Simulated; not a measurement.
# In3GaN4: single-point calculation

- system: In3GaN4 (16 atoms in the cell)
- method: DFT r2SCAN, scalar-relativistic, plane waves, PAW, no spin polarisation

The structure derives from a Materials Project entry.

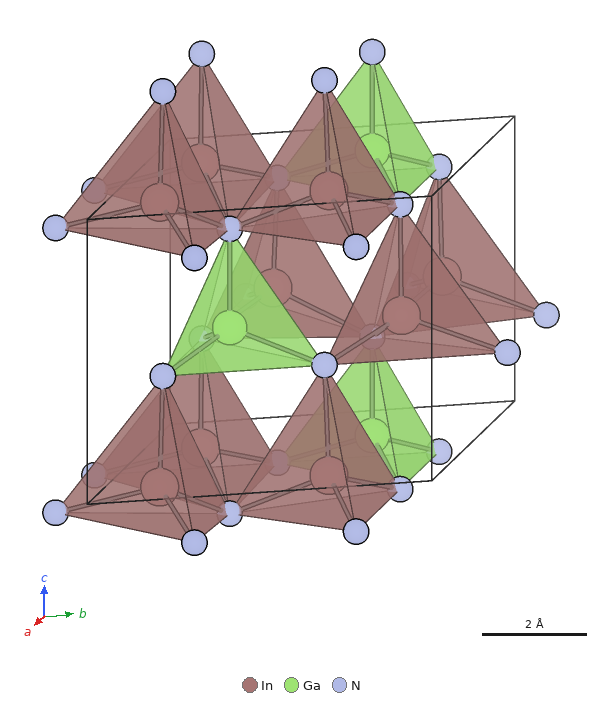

**Figure 1.** The input geometry (polyhedral view of the cell of the calculation, seen slightly off an axis; polyhedra are completed across the faces of the cell). An atom can appear more than once, as a periodic image.

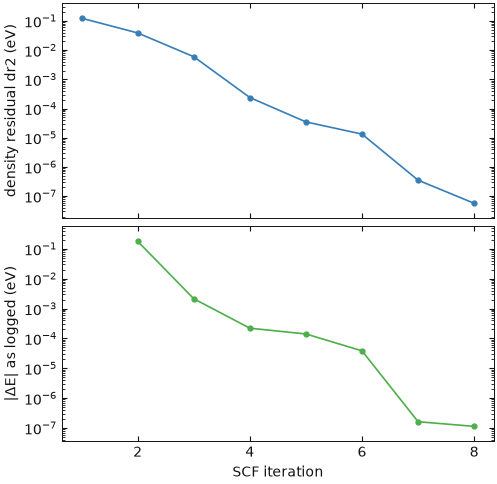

**Figure 2.** Convergence of the self-consistent field: density residual dr2 and size of the energy change against the SCF iteration. The residual falls at every step.

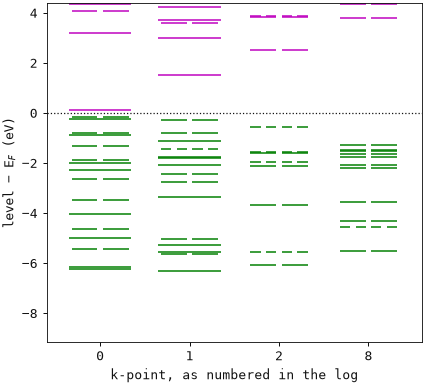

**Figure 3.** Kohn–Sham levels near the Fermi level (dotted) at the few k-points that the log prints; levels within 0.02 eV of each other stand side by side. Among these points the highest filled and lowest empty levels are 0.27 eV apart, which is the gap on the mesh.

These pictures come from the run below.

Input file:
```yaml
crystal:
  lattice:
    - [6.9714699473, 0.0, 0.0]
    - [-3.4857349736, 6.0374700761, 0.0]
    - [0.0, 0.0, 5.6681]
  atoms:
    - { symbol: In, position: [0.169609, 0.830391, 0.49908] }
    - { symbol: In, position: [0.660782, 0.830391, 0.49908] }
    - { symbol: In, position: [0.169609, 0.339218, 0.49908] }
    - { symbol: In, position: [0.830391, 0.660782, 0.99908] }
    - { symbol: In, position: [0.339218, 0.169609, 0.99908] }
    - { symbol: In, position: [0.830391, 0.169609, 0.99908] }
    - { symbol: Ga, position: [0.66666667, 0.33333333, 0.499384] }
    - { symbol: Ga, position: [0.33333333, 0.66666667, 0.999384] }
    - { symbol: "N", position: [0.1769595, 0.8230405, 0.885769] }
    - { symbol: "N", position: [0.646081, 0.8230405, 0.885769] }
    - { symbol: "N", position: [0.1769595, 0.353919, 0.885769] }
    - { symbol: "N", position: [0.66666667, 0.33333333, 0.846069] }
    - { symbol: "N", position: [0.33333333, 0.66666667, 0.346069] }
    - { symbol: "N", position: [0.8230405, 0.646081, 0.385769] }
    - { symbol: "N", position: [0.353919, 0.1769595, 0.385769] }
    - { symbol: "N", position: [0.8230405, 0.1769595, 0.385769] }
basis:
  ecutwfc: 500
kpoints:
  mp_grid: { grid: [3, 3, 4] }
hamiltonian:
  xc: r2scan
scf:
  occupations: { method: gaussian, width: 0.1 }
output:
  forces: true
  stress: true
  eigenvalues: true
```

Run as:
```bash
dft run input.yaml --threads 4 --pin off --max-ram 10240MiB --backend cpu --events-out ev --progress --plain --runs-dir out
```

Log:
```
Engine: dft, x86_64-unknown-linux-gnu
Pseudopotentials: kind: paw
Pseudopotential: In, paw, valence charge 13, recommended cutoff 500 eV (meta_gga), In.paw
Pseudopotential: Ga, paw, valence charge 13, recommended cutoff 500 eV (meta_gga), Ga.paw
Pseudopotential: N, paw, valence charge 5, recommended cutoff 500 eV (meta_gga), N.paw
Functional definition: r2SCAN
  parameter k0 = 0.174
  parameter k1 = 0.065
  parameter a1 = 4.9479
  exchange = r2scan_x(k0 = k0, k1 = k1, a1 = a1)
  correlation = r2scan_c
Crystal: 16 atoms, lattice volume = 238.571 Å³
Basis set: ecut = 500 eV, 6063 PW (Γ), exchange–correlation on 216×216×180 points (64 copies of the dense FFT grid, shifted against one another)
Bands: 88, of which v1, the nominal top of the filled ones, is band 72 counted from 1 (71 counted from 0)
Symmetry: 12 space group operations
Space group: P63mc (ITA 186), of the structure as read, at distance tolerance 6.2e-5 Å
k-points: 9 of 36 (time reversal used)
Non-local potential: In, projectors of the file, l = 0: 2, l = 1: 2, l = 2: 2, l = 3: 2
Non-local potential: Ga, projectors of the file, l = 0: 2, l = 1: 2, l = 2: 3, l = 3: 1
Non-local potential: N, projectors of the file, l = 0: 2, l = 1: 2, l = 2: 1
PAW form: soft (Blöchl's): semilocal exchange-correlation on the pseudo side does not see the compensation charge
PAW frozen core: In, regenerated for the run's functional (the file was generated under x = pbe(κ = 0.804, μ = 0.2195149727645171), c = pbe(β = 0.06672455060314922))
PAW frozen core: Ga, regenerated for the run's functional (the file was generated under x = pbe(κ = 0.804, μ = 0.2195149727645171), c = pbe(β = 0.06672455060314922))
PAW frozen core: N, regenerated for the run's functional (the file was generated under x = pbe(κ = 0.804, μ = 0.2195149727645171), c = pbe(β = 0.06672455060314922))
PAW one-centre angular grid: In, 590 points (default); XC on 289 of its mesh's 2783 points in the sphere
PAW one-centre angular grid: Ga, 590 points (default); XC on 160 Gauss nodes
PAW one-centre angular grid: N, 302 points (default); XC on 160 Gauss nodes
Initial density: superposition of atomic densities (neutral atoms: chi_scale 0, normalization atom), corrected by the library's trained network
Initial wavefunctions: pseudopotential atomic-orbital guess
Functional: x = r2scan, c = r2scan; τ floored in thin density (d = 2e-4 eV/Å³)
SCF iter   1: F=—  HF=-44333.085458 eV  |F-HF|=—  |Δ(HF+E_count)|=         —  Δρ=9.82e-3  dr2=1.24e-1  dr2_τ=5.44e-1  ethr=1.77e-3  ⟨swp⟩=6.0  Hψ=2905  notcnv=0  defer=5
preconditioner: auto → Resta (q_TF=auto, 2.508 Å⁻¹)  ε∞=4.3  [insulator: Δε(μ)=0.274 eV  Ē_g=15.928 eV  σ=0.100 eV  W_gap=0.94  n_scr=70 (ndim 8)  ℏωp=28.8 eV  f_vac=0.013  D(μ)=0.14/eV (n_scr^D=0)  ε∞_Penn≈4.3]
SCF iter   2: F=—  HF=-44333.265333 eV  |F-HF|=—  |Δ(HF+E_count)|=   1.80e-1  Δρ=5.01e-3  dr2=3.88e-2  dr2_τ=1.58e-3  ethr=8.58e-5  ⟨swp⟩=2.0  Hψ=1623  notcnv=0  defer=87
SCF iter   3: F=—  HF=-44333.263189 eV  |F-HF|=—  |Δ(HF+E_count)|=   2.14e-3  Δρ=2.33e-3  dr2=5.96e-3  dr2_τ=7.47e-4  ethr=2.69e-5  ⟨swp⟩=2.1  Hψ=1264  notcnv=0  defer=42
automatic band count: iteration 3 solves 83 bands in place of 88: the levels show a gap, and the empty bands left out lie too high to hold charge; the band table lists the bands solved (type scf.n_extra_bands for more)
SCF iter   4: F=—  HF=-44333.262970 eV  |F-HF|=—  |Δ(HF+E_count)|=   2.20e-4  Δρ=3.84e-4  dr2=2.38e-4  dr2_τ=3.00e-5  ethr=4.14e-6  ⟨swp⟩=2.0  Hψ=1278  notcnv=0  defer=42
SCF iter   5: F=—  HF=-44333.263111 eV  |F-HF|=—  |Δ(HF+E_count)|=   1.41e-4  Δρ=1.16e-4  dr2=3.48e-5  dr2_τ=2.58e-6  ethr=1.65e-7  ⟨swp⟩=2.0  Hψ=921  notcnv=0  defer=42
SCF iter   6: F=—  HF=-44333.263073 eV  |F-HF|=—  |Δ(HF+E_count)|=   3.84e-5  Δρ=7.37e-5  dr2=1.33e-5  dr2_τ=2.01e-6  ethr=2.42e-8  ⟨swp⟩=2.0  Hψ=1353  notcnv=0  defer=42
SCF iter   7: F=—  HF=-44333.263072 eV  |F-HF|=—  |Δ(HF+E_count)|=   1.62e-7  Δρ=1.32e-5  dr2=3.51e-7  dr2_τ=2.22e-8  ethr=9.24e-9  ⟨swp⟩=2.0  Hψ=1304  notcnv=0  defer=42
SCF iter   8: F=-44333.263072 eV  HF=-44333.263072 eV  |F-HF|=7.91e-9  |Δ(HF+E_count)|=   1.13e-7  Δρ=5.70e-6  dr2=5.67e-8  dr2_τ=7.95e-9  ethr=6.94e-11  ⟨swp⟩=10.4  Hψ=3197  notcnv=0
SCF 1 converged in 8 iterations: F = -44333.263072 eV  dr2 = 5.67e-8
  greatest PAW one-centre occupation: 0.995 electrons in one spin orbital (limit 2), on the Ga atom at site 7 (counted from 0), in its partial waves of l = 2
SCF converged after 8 iterations
Free energy (F): -44333.263072 eV
Harris-Foulkes:  -44333.263072 eV  (|F-HF|=7.91e-9)
Internal energy: -44333.262387 eV  (E = F + TS)
E sigma→0 (E₀):  -44333.262730 eV
Entropy (-TS):   -0.000686 eV (-0.043 meV/atom)
Fermi energy:    9.033353 eV
--- Per-component energies (eV) ---
  E_band       = -164.680665
  E_kinetic    = 2725.320389
  E_local      = -11834.649560  (includes V_loc(G=0)·N_el)
  E_nonlocal   = 3443.763038
  E_hartree    = 4880.442174
  E_xc         = -1795.205037
  E_vxc        = -1417.749878  (∫ρ·V_xc dr)
  E_paw        = -30174.266004  (= ΣΔE_a)
  E_vpaw       = -2929.924320  (= ΣTr[D̂ρ^β])
  E_aug_tail   = 0.000075  (compensation charges beyond the density's cutoff)
  E_vtau       = 87.683862  (kinetic-family band-sum trace: ∫τ·v_τ [+ j·A + Jᵃ·Aᵃ] dr)
  E_ewald      = -11582.918080
  E_core_change = 4.250619  (= ΣΔE_core)
  E_smearing   = -0.000686  (= −TS)
  E_closure    = 0.000000  (closes the sum)
  Σ components = -44333.263072   (vs F -44333.263072, Δ=0.00e0)
--- Forces (eV/Å), atoms counted from 1 ---
  atom   1  In     0.03741444    -0.02160124    -0.05744921
  atom   2  In    -0.03741444    -0.02160124    -0.05744921
  atom   3  In     0.00000000     0.04320247    -0.05744921
  atom   4  In    -0.00000000    -0.04320247    -0.05744921
  atom   5  In     0.03741444     0.02160124    -0.05744921
  atom   6  In    -0.03741444     0.02160124    -0.05744921
  atom   7  Ga     0.00000000    -0.00000000     0.03452528
  atom   8  Ga    -0.00000000     0.00000000     0.03452528
  atom   9  N      0.00000186    -0.00000107     0.02461170
  atom  10  N     -0.00000186    -0.00000107     0.02461170
  atom  11  N      0.00000000     0.00000214     0.02461170
  atom  12  N      0.00000000    -0.00000000     0.06392501
  atom  13  N     -0.00000000     0.00000000     0.06392501
  atom  14  N     -0.00000000    -0.00000214     0.02461170
  atom  15  N      0.00000186     0.00000107     0.02461170
  atom  16  N     -0.00000186     0.00000107     0.02461170
  max |Σ_I F_I| component: 1.25e-4 eV/Å
--- Stress (GPa, compression-positive) ---
       -4.501319      -0.000000       0.000000
        0.000000      -4.501319       0.000000
        0.000000       0.000000      -4.975342
  P = ⅓ Tr σ = -4.6593 GPa (-46.593 kbar)
--- Band table (eV; the first three rows and the last of 9) ---
  k-point 0: bands = ["-6.7198", "-6.6358", "-6.5380", "-6.5292", "-6.4830", "-6.4830", "-6.4299", "-6.4299", "-4.9874", "-4.9601", "-4.9601", "-4.9414", "-4.9137", "-4.9137", "-4.8815", "-4.8815", "-4.8779", "-4.8779", "-4.8359", "-4.8248", "-4.7561", "-4.7561", "-4.7421", "-4.7349", "-4.7349", "-4.7049", "-4.6930", "-4.6930", "-4.6872", "-4.6872", "-4.6570", "-4.6570", "-4.6082", "-4.5896", "-4.5896", "-4.5820", "-4.5820", "-4.5532", "-4.5532", "-4.5202", "-4.4668", "-3.2290", "-3.2290", "-3.1956", "-3.1069", "-2.7955", "-2.7955", "-2.6385", "2.7912", "2.8721", "3.6202", "3.6202", "4.0356", "4.4200", "4.4200", "5.0037", "5.5587", "5.5587", "6.3951", "6.3951", "6.7615", "7.0422", "7.1694", "7.1694", "7.7290", "7.7290", "8.1504", "8.2308", "8.2308", "8.8046", "8.8857", "8.8857", "9.1592", "12.2123", "13.1098", "13.1098", "13.3874", "13.5580", "14.0301", "14.0301", "14.4148", "14.8119", "14.8119"]
  k-point 1: bands = ["-6.7061", "-6.6512", "-6.4929", "-6.4817", "-6.4552", "-6.4552", "-6.4154", "-6.4154", "-4.9572", "-4.9572", "-4.9485", "-4.9177", "-4.9177", "-4.8911", "-4.8911", "-4.8830", "-4.8620", "-4.8620", "-4.8195", "-4.8031", "-4.8031", "-4.7988", "-4.7802", "-4.7422", "-4.7422", "-4.6951", "-4.6951", "-4.6553", "-4.6553", "-4.6421", "-4.6421", "-4.6412", "-4.6325", "-4.5996", "-4.5996", "-4.5918", "-4.5918", "-4.5435", "-4.5435", "-4.5182", "-4.4859", "-3.5707", "-3.1965", "-3.1965", "-3.1097", "-2.8917", "-2.8917", "-2.7342", "2.7166", "3.4180", "3.4180", "3.4774", "3.7584", "3.9950", "3.9950", "5.6765", "6.2974", "6.2974", "6.5924", "6.5924", "6.9525", "7.2256", "7.2958", "7.5950", "7.5950", "7.5963", "7.5963", "7.9324", "8.2368", "8.2368", "8.7452", "8.7452", "10.5447", "12.0479", "12.6176", "12.6176", "12.7580", "13.2751", "13.8524", "13.8524", "15.4856", "15.4856", "15.5582"]
  k-point 2: bands = ["-6.6765", "-6.6765", "-6.4442", "-6.4442", "-6.4137", "-6.4137", "-6.4137", "-6.4137", "-4.9417", "-4.9417", "-4.9417", "-4.9417", "-4.9308", "-4.9308", "-4.8789", "-4.8789", "-4.8789", "-4.8789", "-4.7939", "-4.7939", "-4.7939", "-4.7939", "-4.7105", "-4.7105", "-4.7093", "-4.7093", "-4.6570", "-4.6570", "-4.6570", "-4.6570", "-4.6166", "-4.6166", "-4.6166", "-4.6166", "-4.5694", "-4.5694", "-4.5694", "-4.5694", "-4.5095", "-4.5095", "-4.3203", "-4.3203", "-3.0769", "-3.0769", "-3.0769", "-3.0769", "-2.9418", "-2.9418", "2.9430", "2.9430", "3.4759", "3.4759", "3.4759", "3.4759", "5.3394", "5.3394", "6.8997", "6.8997", "7.0798", "7.0798", "7.0798", "7.0798", "7.4291", "7.4291", "7.4572", "7.4572", "7.4572", "7.4572", "8.4572", "8.4572", "8.4572", "8.4572", "11.5552", "11.5552", "12.8573", "12.8573", "12.8995", "12.8995", "12.8995", "12.8995", "15.8434", "15.8434", "15.8434"]
  k-point 8: bands = ["-6.6407", "-6.6407", "-6.4532", "-6.4532", "-6.3962", "-6.3962", "-6.3779", "-6.3779", "-4.9004", "-4.9004", "-4.8705", "-4.8705", "-4.8692", "-4.8692", "-4.8391", "-4.8391", "-4.8246", "-4.8246", "-4.8172", "-4.8172", "-4.8103", "-4.8103", "-4.7960", "-4.7960", "-4.7444", "-4.7444", "-4.7175", "-4.7175", "-4.6803", "-4.6803", "-4.6696", "-4.6696", "-4.6594", "-4.6594", "-4.6029", "-4.6029", "-4.5978", "-4.5978", "-4.5566", "-4.5566", "-3.7459", "-3.7459", "-3.5524", "-3.5524", "-3.5419", "-3.5419", "-2.7570", "-2.7570", "3.5185", "3.5185", "4.4727", "4.4727", "4.4921", "4.4921", "4.7288", "4.7288", "5.4901", "5.4901", "6.8217", "6.8217", "6.9700", "6.9700", "7.2676", "7.2676", "7.4102", "7.4102", "7.5056", "7.5056", "7.5664", "7.5664", "7.7595", "7.7595", "12.8165", "12.8165", "13.3737", "13.3737", "13.7354", "13.7354", "14.8461", "14.8461", "15.4458", "15.4458", "15.5012"]
```

Results in brief:

```json
{"quantity": "outcome", "value": "converged"}
{"quantity": "space group (tolerance 0.01 Å)", "value": "P6₃mc (186)"}
{"quantity": "electrons treated", "value": "144"}
{"quantity": "free energy", "value": "−44333.2631 eV"}
{"quantity": "Fermi energy", "value": "9.033 eV"}
{"quantity": "gap on the k-point mesh", "value": "0.27 eV"}
{"quantity": "pressure", "value": "−4.66 GPa"}
{"quantity": "largest force (length of the vector)", "value": "0.072 eV/Å"}
{"quantity": "hardware", "value": "4 threads of Intel Xeon (Sapphire Rapids), 192 GiB of memory available, shared host"}
{"quantity": "wall time", "value": "7.4 s (CPU time 27 s)"}
{"quantity": "peak memory", "value": "1.3 GiB"}
```
